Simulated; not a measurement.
# Counting the atoms in a cell of MnRh

MnRh in the cubic space group Pm3̄m, a = 2.988 Å. Cell and atoms were relaxed with PBEsol.

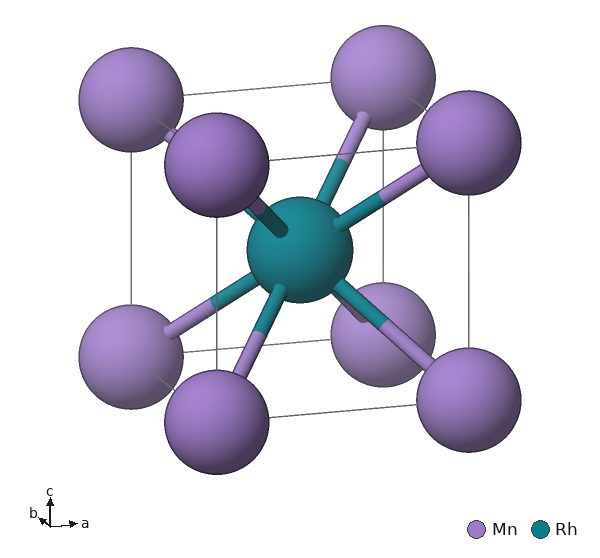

An atom on a face belongs half to this cell, one on an edge a quarter and one at a corner an eighth, since the neighbouring cells share it. That gives:

| element | place | drawn | share of each | atoms |
| --- | --- | --- | --- | --- |
| Mn | at a corner | 8 | 1/8 | 1 |
| Rh | inside | 1 | 1 | 1 |

So the cell holds 1 Mn and 1 Rh, which is one formula unit of MnRh.

Its volume is 26.67 Å³ and the atoms in it weigh 157.84 u, so the density is 157.84 × 1.6605 / 26.67 = 9.83 g/cm³.

Run time: 9.5 s on 4 threads of Arm Neoverse V2, shared host (cell relaxation, PBEsol, spin-polarised, MnRh, 2 atoms, k-mesh 16×16×16, cutoff 420 eV).
